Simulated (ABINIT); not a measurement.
# Lattice vibrations of Rh along high-symmetry lines

Rhodium (Rh, space group Fm3̄m, No. 225); a = 3.834 Å. The plot shows phonons computed with PBE in ABINIT by linear response on a 4 × 4 × 4 mesh of wavevectors (a plane-wave cutoff of 1088 eV and 16 × 16 × 16 k-points), at the computed lattice constants. The density of states beside it is slightly smoothed.

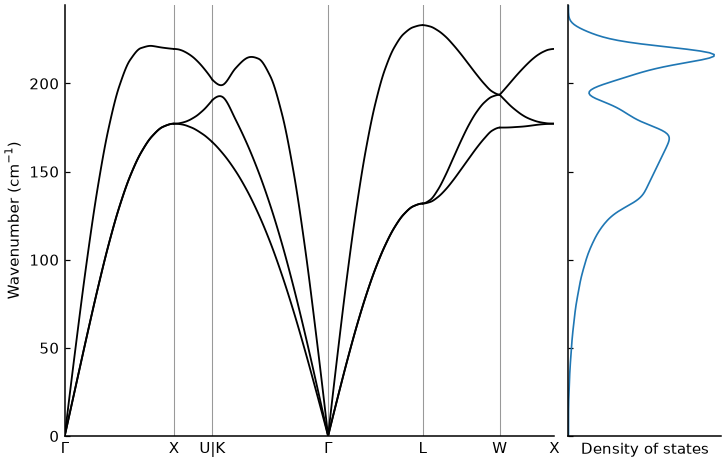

## Questions

1. What do the slopes of the acoustic branches at Γ tell?
2. How many atoms does the primitive cell hold, judging by the number of branches?
3. Which of the acoustic branches coincide along a line from Γ?
4. What is the highest frequency on the path, in cm⁻¹ and in THz?

## Answers

1. The slopes of the acoustic branches next to Γ give speeds of sound towards X of 3.2 km/s for the two transverse waves and 5.8 km/s for the longitudinal one.
2. One: there are 3 branches, three for each atom.
3. Along Γ–X, for example, the two lowest branches coincide: they are the transverse acoustic pair, which reaches 177 cm⁻¹ at X.
4. 233 cm⁻¹, which is 6.99 THz.

Wall times in the study that this comes from, which may hold more runs than are used here (ABINIT, PBE, Rh, 1 atom, k-mesh 16×16×16, cutoff 40 Ha), on shared hosts:

| run | q-mesh | hardware | wall time |
| --- | --- | --- | --- |
| single point | – | 16 MPI ranks of Arm Neoverse V1 | 7.8 s |
| phonons by linear response | 4×4×4 | 16 MPI ranks of Arm Neoverse V1 | 34 min |
| phonon dispersion | 4×4×4 | 1 thread of Arm Neoverse V1 | 0.53 s |

Each time is that of one step. Some steps read the files of earlier runs, which need not all be listed here.
